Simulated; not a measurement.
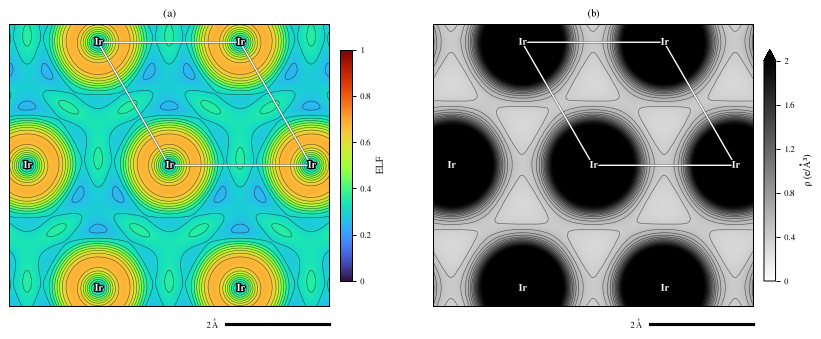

The picture shows: Ir. (a) ELF; (b) valence electron density on the (001) plane of the conventional cell.

Space group P6₃/mmc; a structure from a database of computed crystals, not necessarily the ambient phase; computed pressure about −8 GPa in this cell; spin-polarised.

The calculation used DFT, r2SCAN, PAW with the program's default frozen-core files, scalar-relativistic.

In a PAW calculation such maps are meaningful between the atoms, not at the nuclei.

```
Ir
1.0
     2.75138    0.00000    0.00000
    -1.37569    2.38276    0.00000
     0.00000    0.00000    4.46229
Ir
2
Direct
  0.66667 0.33333 0.75000
  0.33333 0.66667 0.25000
```

Read the bonding off the picture.

Answer.
- The section cuts through Ir sites.
- Ir–Ir (2.75 Å): ρ at the midpoint is about 0.42 e/Å³; the ELF is about 0.35 at the midpoint: no localised pair shows between them.
- Between the atoms the lowest density in this plane is 0.31 e/Å³.
- The features right at Ir lie inside the PAW spheres, where the map follows smoothed inner orbitals and isn't to be read closely.

The run behind this (2 atoms in its input) took 41 s (wall time) on one thread of Arm Neoverse V1, with a peak memory of 0.49 GiB. Command: `dft run input.yaml --threads 1 --pin off --max-ram 3072MiB --backend cpu --events-out ev --progress --plain --runs-dir out`. The host was shared with other jobs. The program was a development build.
